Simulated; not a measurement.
# CHAlP+ (singlet): inputs that go wrong

2 inputs are run for CHAlP+ (singlet) as typed; the log has to tell whether the result can be used and what must change.

Method: the settings change from run to run; program: unnamed code, Gaussian basis.

22 further runs of the same task are left out: 1 for a mislabelled method, 9 that didn't finish, 12 set aside as unsound or not needed.

## Step 1: What is computed

The geometry is a PBE0/def2-TZVP stationary point (not a proven minimum) of the parent state, kept for this charge and spin.

4 atoms, charge 1, spin multiplicity 1.

Atoms are counted from 1 here; the program's logs count them from 0.

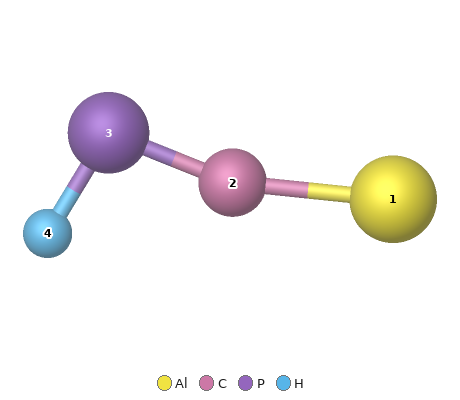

The structure; aluminium yellow, carbon pink, phosphorus purple, hydrogen blue; atoms are numbered from 1 in the order of the file.

As a file:

```
Al    0.0000   -0.0027    1.9463
C     0.0000    0.1869   -0.0162
P     0.0000   -0.1106   -1.6206
H     0.0000    1.2459   -2.1072
```

## Step 2: Input 1

Contents of in.yaml:

```yaml
crystal:
  periodic: [false, false, false]
  atoms:
    - {symbol: Al, position_ang: [0.000000, -0.002732, 1.946277]}
    - {symbol: C, position_ang: [0.000000, 0.186892, -0.016162]}
    - {symbol: P, position_ang: [0.000000, -0.110635, -1.620581]}
    - {symbol: H, position_ang: [0.000000, 1.245911, -2.107227]}
basis:
  gaussian: {orbitals: STO-3G, point_charges: [{charge: -1.00, position_ang: [3.767, -0.118, -0.283]}]}
total_charge: 1
magnetization: {spin_polarized: false}
correlation: {method: qcisd_t, electrons: all}
```

Started as:

```
$ dft run in.yaml --threads 1 --pin off --events-out ev --progress --plain --max-ram 2393MiB
```

Output:

```text
Error: YAML parse error: error: line 12 column 23: unknown variant `qcisd_t`, expected one of mp2, rpa, ccsd, ccsd_t, bccd, bccd_t, ccsdt, ccsdt_q, ccsdt_q_b, ccsdtq, fci, sc_nevpt2, fic_nevpt4_sd, fic_mrcisd_q, fic_mrcisd_q_relaxed
  --> <input>:12:23
   |
10 | total_charge: 1
11 | magnetization: {spin_polarized: false}
12 | correlation: {method: qcisd_t, electrons: all}
   |                       ^ unknown variant `qcisd_t`, expected one of mp2, rpa, ccsd, ccsd_t, bccd, bccd_t, ccsdt, ccsdt_q, ccsdt_q_b, ccsdtq, fci, sc_nevpt2, fic_nevpt4_sd, fic_mrcisd_q, fic_mrcisd_q_relaxed
```

It took 0.03 s on 1 thread of AMD EPYC 9R45, shared host.

What is wrong: The run was refused. The method's name isn't one that the program knows. Fix: name one from the list in the message.

## Step 3: Input 2

Contents of in.yaml:

```yaml
crystal:
  periodic: [false, false, false]
  atoms:
    - {symbol: Al, position_ang: [0.000000, -0.002732, 1.946277]}
    - {symbol: C, position_ang: [0.000000, 0.186892, -0.016162]}
    - {symbol: P, position_ang: [0.000000, -0.110635, -1.620581]}
    - {symbol: H, position_ang: [0.000000, 1.245911, -2.107227]}
basis:
  gaussian: {orbitals: cc-pVDZ}
total_charge: 1
correlation: {method: fic_mrcisd_q, electrons: valence, active_space: {window: {electrons: 2, orbitals: 2}, states: [{multiplicity: 1, irrep: Sigma, weights: [1]}]}}
accuracy: high
```

Launched as before.

Output:

```text
Functional definition: HF
  name "HF"
  cite "Fock, Z. Phys. 61, 126 (1930) doi:10.1007/BF01340294"
  parent pbe
  exchange = exact_x
  correlation = 0
the irreps are read with x along [0.000, 1.000, 0.000], y along [0.000, 0.000, 1.000] and z along [1.000, 0.000, 0.000] of the geometry given
1161 factors; integrals over basis functions are off by at most 3.2e-9 eV
mean field evaluation 1: about -16878.4990 eV, gradient 4.8e1 eV
mean field evaluation 2: about -16878.5642 eV, gradient 4.8e1 eV
mean field evaluation 4: about -16888.8814 eV, gradient 8.6e0 eV
mean field evaluation 8: about -16890.5700 eV, gradient 9.6e-1 eV
mean field evaluation 16: about -16890.6314 eV, gradient 8.3e-6 eV
mean field evaluation 32: about -16878.4456 eV, gradient 2.7e1 eV
mean field evaluation 64: about -16876.3372 eV, gradient 4.3e1 eV
mean field -16890.63141171 eV, -620.7192554990 hartree, gradient 1.1e-8 eV, S^2 0.000000; 5 other end points of the search recorded, 0 dependent functions left out; unrestricted orbitals would lower it
reference -16890.63141171 eV, -620.7192554990 hartree; 17, 17 occupied and 38, 38 virtual orbitals, 1161 factors
Error: the irrep Sigma is not accepted for these orbitals, which take A', A'', or 1 to 2
```

Run time: 1 s. Hardware: 1 thread of AMD EPYC 9R45, shared host.

**Diagnosis.** The run stopped with an error. The symmetry label isn't in the molecule's group. Fix: name an irrep that the log lists.

## Step 4: How the runs ended

```
input                  level                ended                                               cause    time
    1       'qcisd_t'/STO-3G              refused  the method's name isn't one that the program knows  0.03 s
    2  MRCISD+Q(2,2)/cc-pVDZ  stopped by an error    the symmetry label isn't in the molecule's group     1 s
```

1 refused, 1 stopped by an error.
